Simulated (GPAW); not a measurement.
**A GW chain in GPAW: MgF2 (P4_2/mnm)**

Wanted: ground state, empty states, screening and self-energy for MgF2 (P4_2/mnm).

Main program and level: GPAW 26.7.0; LDA and many-body steps on it, plane waves.

### Step 1. Starting point

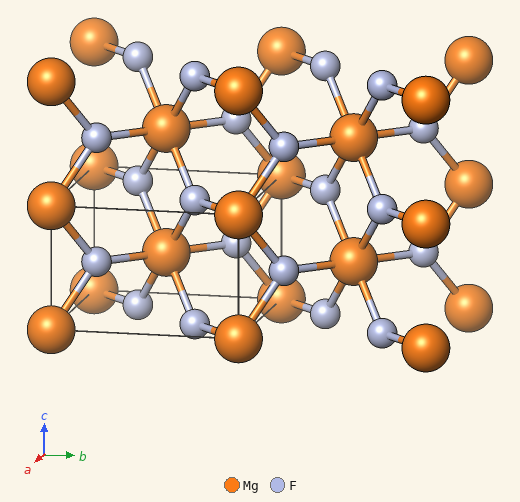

Start, viewed slightly off an axis; magnesium orange, fluorine light blue. 1×2×2 cells are drawn. Some periodic images of atoms are drawn too.

The cell and positions come from the Crystallography Open Database and are kept as given unless a step says otherwise.

### Step 2. Ground state

This step: GPAW 26.7.0; DFT, LDA, plane waves, PAW.

The ground-state density comes first.

File run.py:

```python
import json
import numpy as np
from gpaw.mpi import world
from ase import Atoms
from gpaw import GPAW, PW, FermiDirac

atoms = Atoms(['Mg', 'Mg', 'F', 'F', 'F', 'F'],
    cell=[[4.6250000000, 0.0000000000, 0.0000000000],
      [0.0000000000, 4.6250000000, 0.0000000000],
      [0.0000000000, 0.0000000000, 3.0520000000]],
    scaled_positions=[[0.0000000000, 0.0000000000, 0.0000000000],
      [0.5000000000, 0.5000000000, 0.5000000000],
      [0.3030000000, 0.3030000000, 0.0000000000],
      [0.1970000000, 0.8030000000, 0.5000000000],
      [0.6970000000, 0.6970000000, 0.0000000000],
      [0.8030000000, 0.1970000000, 0.5000000000]],
    pbc=(True, True, True))
calc = GPAW(mode=PW(600),
    xc='LDA',
    kpts={'size': (6, 6, 8), 'gamma': True},
    occupations=FermiDirac(0.001),
    nbands=-9,
    convergence={'density': 1e-6, 'bands': -3},
    maxiter=100,
    txt='gs.txt')
atoms.calc = calc
res = {'energy': atoms.get_potential_energy()}
kpts = calc.get_ibz_k_points()
res['kpts'] = kpts
res['eigenvalues'] = [calc.get_eigenvalues(kpt=k) for k in range(len(kpts))]
res['n_electrons'] = calc.get_number_of_electrons()
calc.write('gs.gpw')

if world.rank == 0:
    with open('result.json', 'w') as f:
        json.dump(res, f, default=lambda x: x.tolist())
```

Run with:

```bash
mpirun -n 8 gpaw python run.py
```

Numbers of over 12 decimals in the logs are rounded to 6 here.

What it wrote:

```text
__  _  _
 | _ |_)|_||  |
 |__||  | ||/\| - 26.7.0

Input parameters:
  mode=PW(ecut=600.0),
  convergence={'density': 1e-06, 'bands': -3},
  kpts=MonkhorstPack(size=(6, 6, 8), gamma=True),
  maxiter=100,
  nbands=-9,
  occupations=Occupations(name='fermi-dirac', width=0.001, fixmagmom=False),
  xc=XC(name='LDA')
  [... matrices ...]
Diagonalizing LCAO Hamiltonian
Converting LCAO to pw mode
    .----------.
   /|          |
  / |          |
 *  | F        |
 |  .---MgF----.
 | /       F  /
 |/  F       /
 Mg---------*

Atoms  # Å, Bohr magnetons
|   | symbol |        x |        y |        z |    initial magnetic moments |
| 0 |     Mg | 0.000000 | 0.000000 | 0.000000 | ( 0.0000,  0.0000,  0.0000) |
| 1 |     Mg | 2.312500 | 2.312500 | 1.526000 | ( 0.0000,  0.0000,  0.0000) |
| 2 |      F | 1.401375 | 1.401375 | 0.000000 | ( 0.0000,  0.0000,  0.0000) |
| 3 |      F | 0.911125 | 3.713875 | 1.526000 | ( 0.0000,  0.0000,  0.0000) |
| 4 |      F | 3.223625 | 3.223625 | 0.000000 | ( 0.0000,  0.0000,  0.0000) |
| 5 |      F | 3.713875 | 0.911125 | 1.526000 | ( 0.0000,  0.0000,  0.0000) |

Unit cell  # Å
| periodic |        x |        y |        z |  lengths |    angles |
|      yes | 4.625000 | 0.000000 | 0.000000 | 4.625000 | 90.000000 |
|      yes | 0.000000 | 4.625000 | 0.000000 | 4.625000 | 90.000000 |
|      yes | 0.000000 | 0.000000 | 3.052000 | 3.052000 | 90.000000 |

Number of symmetries: 8
Symmetry operations  # r_c * U_cc + t_c -> r_c
|   | kind |            matrix            |
| 0 |  E   |  1, 0, 0,  0, 1, 0,  0, 0, 1 |
| 1 |  σ   |  1, 0, 0,  0, 1, 0,  0, 0,-1 |
| 2 |  σ   |  0, 1, 0,  1, 0, 0,  0, 0, 1 |
| 3 |  C2  |  0, 1, 0,  1, 0, 0,  0, 0,-1 |
| 4 |  σ   |  0,-1, 0, -1, 0, 0,  0, 0, 1 |
| 5 |  C2  |  0,-1, 0, -1, 0, 0,  0, 0,-1 |
| 6 |  C2  | -1, 0, 0,  0,-1, 0,  0, 0, 1 |
| 7 |  i   | -1, 0, 0,  0,-1, 0,  0, 0,-1 |

BZ-sampling:
  Number of BZ points: 288
  Number of IBZ points: 65

  Monkhorst-Pack size: [6, 6, 8]
  Monkhorst-Pack shift: [0.083333, 0.083333, 0.0625]

K-points  # in reciprocal-cell coordinates
|     |                                coordinates |     weight |
|   0 | (  0.00000000,   0.00000000,   0.00000000) | 0.00347222 |
|   1 | (  0.00000000,   0.00000000,   0.12500000) | 0.00694444 |
|   2 | (  0.00000000,   0.00000000,   0.25000000) | 0.00694444 |
|   3 | (  0.00000000,   0.00000000,   0.37500000) | 0.00694444 |
|   4 | (  0.00000000,   0.00000000,   0.50000000) | 0.00347222 |
|   5 | (  0.16666667,  -0.16666667,   0.00000000) | 0.00694444 |
|   6 | (  0.16666667,  -0.16666667,   0.12500000) | 0.01388889 |
|   7 | (  0.16666667,  -0.16666667,   0.25000000) | 0.01388889 |
|   8 | (  0.16666667,  -0.16666667,   0.37500000) | 0.01388889 |
|   9 | (  0.16666667,  -0.16666667,   0.50000000) | 0.00694444 |
| ... |                                            |            |
|  64 | (  0.50000000,   0.50000000,   0.50000000) | 0.00347222 |

Plane wave coefficients: 2200
Cutoff: 600.0 eV

Spin-components: 1 (collinear spins)
Bands:           33
Projectors:      30
Spin-degeneracy: 2
Datatype:        complex128

  Storage: CPU
  Wave functions: 74_165_520 bytes (9_270_690 per core)
  Projectors: 56_186_000 bytes (7_023_250 per core)
  [... matrices ...]
Parallelization:
  kpt:    8
  domain: 1
  band:   1

Density:
  Valence electrons: 48.0
  Components: 1
  Grid points: [27 27 18]
  Charge: 0.0  # |e|

Potential:
  Grid points: [27 27 18]

species:
  Mg:
    name:    Magnesium
    Z:       12.0
    valence: 10
    core:    2
    charge:  0.0  # [|e|]
    compensation charges:
      type: gauss
      rc: 0.33  # [Å]
      lmax: 2
    cutoffs:
      filter: 1.86  # [Å]
      core: 0.54  # [Å]
    projectors
    | kind |    occ | energy [eV] | rcut [Å] |
    |   2s |  2.000 |     -79.291 |    1.090 |
    |   3s |  2.000 |      -4.782 |    1.090 |
    |   2p |  6.000 |     -46.725 |    1.085 |
    |   3p |  0.000 |      -1.374 |    1.085 |
    |    d |        |       0.000 |    1.037 |

    Using partial waves for Mg as LCAO basis

  F:
    name:    Fluorine
    Z:       9.0
    valence: 7
    core:    2
    charge:  0.0  # [|e|]
    compensation charges:
      type: gauss
      rc: 0.20  # [Å]
      lmax: 2
    cutoffs:
      filter: 1.14  # [Å]
      core: 0.74  # [Å]
    projectors
    | kind |    occ | energy [eV] | rcut [Å] |
    |   2s |  2.000 |     -29.647 |    0.635 |
    |   2p |  5.000 |     -11.293 |    0.635 |
    |    s |        |      -2.435 |    0.635 |
    |    p |        |      15.918 |    0.635 |
    |    d |        |       0.000 |    0.635 |

    Using partial waves for F as LCAO basis

Reference energy: -21650.295202  # eV

eigensolver:
  PPCG
  Converge bands: -3
  niter=2

density mixing:
  MSR1-Mixer
  Pratt-step length: 0.05
  Maximum mixing coefficient: 0.75
  Old densities: 10
  SVD Regularization: 0.005
  Good broyden scale: 1.0
  Trust region scale: 1.0
  Backstep threshold: 4.0
  History deletion threshold: 6.0
  Fourier metric: weight=20.0, sigma=0.015

occupation numbers:
  Fermi-Dirac:
    width: 0.0010  # eV

poisson solver:
  ecut: 4800.0  # eV

xc functional:
  name: None

Initialization done in: 2.140 s

convergence criteria:
- Maximum integral of absolute [dens]ity change: 1e-06 electrons / valence electron
- Maximum [total energy] change in last 3 cyles: 0.0005 eV / valence electron
- Maximum integral of absolute [eigenst]ate change: 4e-08 eV^2 / valence electron
maximum number of iterations: 100

SCF iterations
|iter     |     time |      energy | eigst |  dens |
|iter:   1|  |  -36.557458 | +0.59 |       |
|iter:   2|  |  -36.054813 | -0.50 | -1.12 |
|iter:   3|  |  -34.514038 | -0.51 | -1.17 |
|iter:   4|  |  -34.502804 | -2.20 | -1.67 |
|iter:   5|  |  -34.502697c| -2.88 | -1.96 |
|iter:   6|  |  -34.502686c| -4.29 | -3.16 |
|iter:   7|  |  -34.502692c| -5.00 | -3.53 |
|iter:   8|  |  -34.502690c| -5.81 | -4.29 |
|iter:   9|  |  -34.502690c| -6.92 | -4.85 |
|iter:  10|  |  -34.502690c| -7.57c| -5.54 |
|iter:  11|  |  -34.502690c| -8.24c| -6.11c|

Converged in 11 steps
SCF loop duration: 13.466 s (1.224 s/step)
Energy contributions relative to reference atoms: (reference = -21650.295202)
  [... matrices ...]
Energy contributions:
  Kinetic:          32.647778
  Coulomb:         -31.442172
  Zero:              0.562489
  External:          0.000000
  Xc:              -36.270786
  Entropy:          -0.000000
  Spinorbit:         0.000000
  ----------------------------
  Free energy:     -34.502690
  Extrapolated:    -34.502690

dipole moment: (-6.677749, -6.677749, -22.562446)  # |e|*Ang

Fermi level: 1.838
Eigenvalues  # (at kpt = [0.000, 0.000, 0.000])
| band index |      eig [eV] | occ [0-2] |
|          0 |       -70.344 |     2.000 |
|        ... |               |           |
|         16 |        -2.234 |     2.000 |
|         17 |        -2.204 |     2.000 |
|         18 |        -1.539 |     2.000 |
|         19 |        -1.539 |     2.000 |
|         20 |        -1.029 |     2.000 |
|         21 |        -0.618 |     2.000 |
|         22 |        -0.618 |     2.000 |
|         23 |        -0.292 |     2.000 |
|         24 |         6.475 |     0.000 |
[...]
|         28 |        13.751 |     0.000 |
|         29 |        15.183 |     0.000 |
|         30 |        15.302 |     0.000 |
|         31 |        17.811 |     0.000 |
|         32 |        17.829 |     0.000 |

Gap: 6.767 eV
Transition (v -> c):
  (s=0, k=0, n=23, [0.00, 0.00, 0.00]) -> (s=0, k=0, n=24, [0.00, 0.00, 0.00])
No difference between direct/indirect transitions
# Writing to gs.gpw (mode='')
  [... matrices ...]
```

It took 18 s on 8 MPI ranks of Arm Neoverse V1, shared host; peak memory 1.4 GiB; 2.3 min of CPU time.

This step gave:

```
total energy               : -34.50 eV
gap                        : 6.767 eV
k of the valence top       : 0, 0, 0
k of the conduction bottom : 0, 0, 0
least direct gap           : 6.767 eV
```

The gap is direct, at Γ.

### Step 3. Bands along the symmetry lines

The cheap functional maps the bands first; the places of the edges decide which points the dearer methods must see.

File run.py:

```python
import json
import numpy as np
from gpaw.mpi import world
from gpaw import GPAW

path = [[0.000000, 0.000000, 0.000000],
    [0.000000, 0.062500, 0.000000],
    [0.000000, 0.125000, 0.000000],
    [0.000000, 0.187500, 0.000000],
    [0.000000, 0.250000, 0.000000],
    [0.000000, 0.312500, 0.000000],
    [0.000000, 0.375000, 0.000000],
    [0.000000, 0.437500, 0.000000],
    [0.000000, 0.500000, 0.000000],
    [0.062500, 0.500000, 0.000000],
    [0.125000, 0.500000, 0.000000],
    [0.187500, 0.500000, 0.000000],
    [0.250000, 0.500000, 0.000000],
    [0.312500, 0.500000, 0.000000],
    [0.375000, 0.500000, 0.000000],
    [0.437500, 0.500000, 0.000000],
    [0.500000, 0.500000, 0.000000],
    [0.437500, 0.437500, 0.000000],
    [0.375000, 0.375000, 0.000000],
    [0.312500, 0.312500, 0.000000],
    [0.250000, 0.250000, 0.000000],
    [0.187500, 0.187500, 0.000000],
    [0.125000, 0.125000, 0.000000],
    [0.062500, 0.062500, 0.000000],
    [0.000000, 0.000000, 0.000000],
    [0.000000, 0.000000, 0.062500],
    [0.000000, 0.000000, 0.125000],
    [0.000000, 0.000000, 0.187500],
    [0.000000, 0.000000, 0.250000],
    [0.000000, 0.000000, 0.312500],
    [0.000000, 0.000000, 0.375000],
    [0.000000, 0.000000, 0.437500],
    [0.000000, 0.000000, 0.500000],
    [0.000000, 0.062500, 0.500000],
    [0.000000, 0.125000, 0.500000],
    [0.000000, 0.187500, 0.500000],
    [0.000000, 0.250000, 0.500000],
    [0.000000, 0.312500, 0.500000],
    [0.000000, 0.375000, 0.500000],
    [0.000000, 0.437500, 0.500000],
    [0.000000, 0.500000, 0.500000],
    [0.062500, 0.500000, 0.500000],
    [0.125000, 0.500000, 0.500000],
    [0.187500, 0.500000, 0.500000],
    [0.250000, 0.500000, 0.500000],
    [0.312500, 0.500000, 0.500000],
    [0.375000, 0.500000, 0.500000],
    [0.437500, 0.500000, 0.500000],
    [0.500000, 0.500000, 0.500000],
    [0.437500, 0.437500, 0.500000],
    [0.375000, 0.375000, 0.500000],
    [0.312500, 0.312500, 0.500000],
    [0.250000, 0.250000, 0.500000],
    [0.187500, 0.187500, 0.500000],
    [0.125000, 0.125000, 0.500000],
    [0.062500, 0.062500, 0.500000],
    [0.000000, 0.000000, 0.500000],
    [0.000000, 0.500000, 0.000000],
    [0.000000, 0.500000, 0.062500],
    [0.000000, 0.500000, 0.125000],
    [0.000000, 0.500000, 0.187500],
    [0.000000, 0.500000, 0.250000],
    [0.000000, 0.500000, 0.312500],
    [0.000000, 0.500000, 0.375000],
    [0.000000, 0.500000, 0.437500],
    [0.000000, 0.500000, 0.500000],
    [0.500000, 0.500000, 0.000000],
    [0.500000, 0.500000, 0.062500],
    [0.500000, 0.500000, 0.125000],
    [0.500000, 0.500000, 0.187500],
    [0.500000, 0.500000, 0.250000],
    [0.500000, 0.500000, 0.312500],
    [0.500000, 0.500000, 0.375000],
    [0.500000, 0.500000, 0.437500],
    [0.500000, 0.500000, 0.500000]]
calc = GPAW('gs.gpw').fixed_density(kpts=path,
    symmetry='off',
    nbands=34,
    convergence={'bands': 30},
    txt='bands.txt')
res = {}
kpts = calc.get_ibz_k_points()
res['kpts'] = kpts
res['eigenvalues'] = [calc.get_eigenvalues(kpt=k) for k in range(len(kpts))]
res['n_electrons'] = calc.get_number_of_electrons()

if world.rank == 0:
    with open('result.json', 'w') as f:
        json.dump(res, f, default=lambda x: x.tolist())
```

Run with:

```bash
mpirun -n 8 gpaw python run.py
```

What it wrote:

```text
Diagonalizing LCAO Hamiltonian
Converting LCAO to pw mode
convergence criteria:
- Maximum integral of absolute [eigenst]ate change: 4e-08 eV^2 / valence electron
maximum number of iterations: 100

SCF iterations
|iter     |     time |      energy | eigst |  dens |
|iter:   1|  |             | +0.74 |       |
|iter:   2|  |             | -0.14 |       |
|iter:   3|  |             | -0.64 |       |
[...]
|iter:  14|  |             | -6.78 |       |
|iter:  15|  |             | -7.32 |       |
|iter:  16|  |             | -7.81c|       |
SCF steps: 16
  __  _  _
 | _ |_)|_||  |
 |__||  | ||/\| - 26.7.0

Input parameters:
  mode=PW(ecut=600.0),
  convergence={'bands': 30},
  gpts=array([27, 27, 18]),
  kpts=KPoints(kpts=array([[0.    , 0.    , 0.    ],
         [0.    , 0.0625, 0.    ],
         [0.    , 0.125 , 0.    ],
         [0.    , 0.1875, 0.    ],
         [0.    , 0.25  , 0.    ],
         [0.    , 0.3125, 0.    ],
         [0.    , 0.375 , 0.    ],
[...]
[0.0625, 0.5   , 0.    ],
[...]
[0.1875, 0.5   , 0.    ],
[...]
[0.3125, 0.5   , 0.    ],
[...]
[0.4375, 0.4375, 0.    ],
[...]
[0.3125, 0.3125, 0.    ],
[...]
[0.1875, 0.1875, 0.    ],
[...]
[0.    , 0.    , 0.0625],
[...]
[0.    , 0.    , 0.1875],
[...]
[0.    , 0.    , 0.3125],
[...]
[0.    , 0.3125, 0.5   ],
[...]
[0.    , 0.4375, 0.5   ],
[...]
[0.3125, 0.5   , 0.5   ],
[...]
[0.4375, 0.5   , 0.5   ],
[...]
[0.1875, 0.1875, 0.5   ],
[...]
[0.0625, 0.0625, 0.5   ],
[...]
[0.5   , 0.5   , 0.25  ],
         [0.5   , 0.5   , 0.3125],
         [0.5   , 0.5   , 0.375 ],
         [0.5   , 0.5   , 0.4375],
         [0.5   , 0.5   , 0.5   ]])),
  maxiter=100,
  nbands=34,
  occupations=Occupations(name='fermi-dirac', width=0.001, fixmagmom=False),
  parallel={},
  symmetry=Symmetry(point_group=False, time_reversal=False),
  xc=XC(name='LDA')
```

Elapsed: 23 s, on 8 MPI ranks; peak memory 1.5 GiB.

Numbers from this step:

```yaml
gap: 6.767 eV
k_of_the_valence_top: 0, 0, 0
k_of_the_conduction_bottom: 0, 0, 0
least_direct_gap: 6.767 eV
```

The gap is 6.767 eV, as in the run before at this level.

The electronic bands at the labelled points (eV, zero at the top of the highest filled band):

| point | band 21 | band 22 | band 23 | band 24 | band 25 | band 26 | band 27 | band 28 |
| --- | --- | --- | --- | --- | --- | --- | --- | --- |
| Γ | -0.74 | -0.33 | -0.33 | 0.00 | 6.77 | 11.85 | 11.85 | 13.30 |
| X | -0.99 | -0.99 | -0.39 | -0.39 | 9.18 | 9.18 | 13.09 | 13.09 |
| M | -0.98 | -0.98 | -0.80 | -0.80 | 10.90 | 10.90 | 10.94 | 10.94 |
| Γ | -0.74 | -0.33 | -0.33 | 0.00 | 6.77 | 11.85 | 11.85 | 13.30 |
| Z | -1.19 | -1.19 | -0.88 | -0.88 | 11.50 | 11.50 | 14.55 | 14.55 |
| R | -0.75 | -0.75 | -0.68 | -0.68 | 12.38 | 12.38 | 13.11 | 13.11 |
| A | -0.62 | -0.62 | -0.49 | -0.49 | 12.90 | 12.90 | 12.95 | 12.95 |
| Z | -1.19 | -1.19 | -0.88 | -0.88 | 11.50 | 11.50 | 14.55 | 14.55 |
| jump to X | -0.99 | -0.99 | -0.39 | -0.39 | 9.18 | 9.18 | 13.09 | 13.09 |
| R | -0.75 | -0.75 | -0.68 | -0.68 | 12.38 | 12.38 | 13.11 | 13.11 |
| jump to M | -0.98 | -0.98 | -0.80 | -0.80 | 10.90 | 10.90 | 10.94 | 10.94 |
| A | -0.62 | -0.62 | -0.49 | -0.49 | 12.90 | 12.90 | 12.95 | 12.95 |

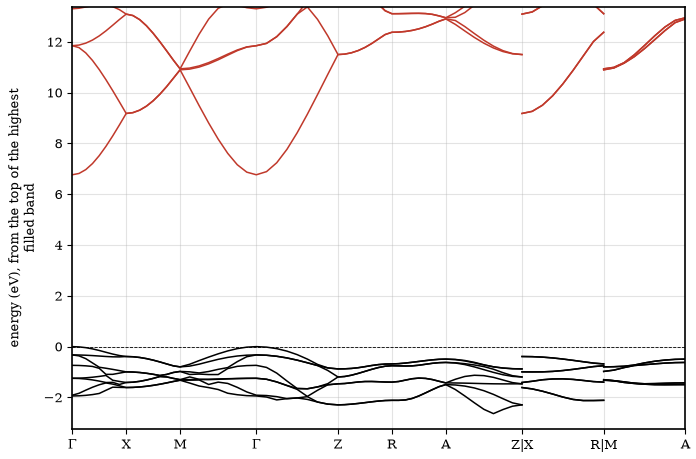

Electronic bands along the path; lines of filled and empty bands in two colours.

### Step 4. Empty states on the mesh, 4×4×4 mesh, 96 bands

The sums over transitions need many empty states on a uniform mesh; this step solves for them.

File run.py:

```python
import json
import numpy as np
from gpaw.mpi import world
from gpaw import GPAW

calc = GPAW('gs.gpw').fixed_density(kpts={'size': (4, 4, 4), 'gamma': True},
    nbands=112,
    convergence={'bands': 96},
    txt='nscf.txt')
calc.write('full.gpw', mode='all')
res = {}
kpts = calc.get_ibz_k_points()
res['kpts'] = kpts
res['eigenvalues'] = [calc.get_eigenvalues(kpt=k) for k in range(len(kpts))]
res['n_electrons'] = calc.get_number_of_electrons()

if world.rank == 0:
    with open('result.json', 'w') as f:
        json.dump(res, f, default=lambda x: x.tolist())
```

Run with:

```bash
mpirun -n 8 gpaw python run.py
```

What it wrote:

```text
Diagonalizing LCAO Hamiltonian
Converting LCAO to pw mode
convergence criteria:
- Maximum integral of absolute [eigenst]ate change: 4e-08 eV^2 / valence electron
maximum number of iterations: 100

SCF iterations
|iter     |     time |      energy | eigst |  dens |
|iter:   1|  |             | +3.81 |       |
|iter:   2|  |             | +2.52 |       |
|iter:   3|  |             | +1.35 |       |
[...]
|iter:  12|  |             | -6.68 |       |
|iter:  13|  |             | -7.12 |       |
|iter:  14|  |             | -7.57c|       |
SCF steps: 14
  __  _  _
 | _ |_)|_||  |
 |__||  | ||/\| - 26.7.0

Input parameters:
  mode=PW(ecut=600.0),
  convergence={'bands': 96},
  gpts=array([27, 27, 18]),
  kpts=MonkhorstPack(size=(4, 4, 4), gamma=True),
  maxiter=100,
  nbands=112,
  occupations=Occupations(name='fermi-dirac', width=0.001, fixmagmom=False),
  parallel={},
  xc=XC(name='LDA')
# Writing to full.gpw (mode='all')
  [... matrices ...]

timing:  # [seconds]
  Total: 0.060  # ━━━━━━━━━━━━━━━━━━━━━━━━━━━━━━━━━━━━━━━━━━━━━━━━━━━━━━━━━━━
```

Run time: 25 s. Hardware: 8 MPI ranks; peak memory 1.6 GiB; 3.3 min of CPU time.

This step gave:

* gap: 6.767 eV
* k of the valence top: 0, 0, 0
* k of the conduction bottom: 0, 0, 0
* least direct gap: 6.767 eV
* k points computed: 21
* lowest point of the top converged band, above the valence top: 57.0954 eV

On this mesh the gap is 6.767 eV.

(Continued in part 2 of 2.)

[Paths, hosts, dates, memory and timing lines, banners, echoed tables and standing remarks are left out of the program output.]

[Logs are printed without paths, hosts, clocks, repeated set-up lines and the standing remarks that a program may print on its own settings, such as how far it seeks lower states.]

[Runs of the session that timed out or met a known fault of the program may be left out.]

[Hosts, paths, dates, database ids (printed as entryN), source tags and the programs' standing remarks are cut or masked in the printed files.]
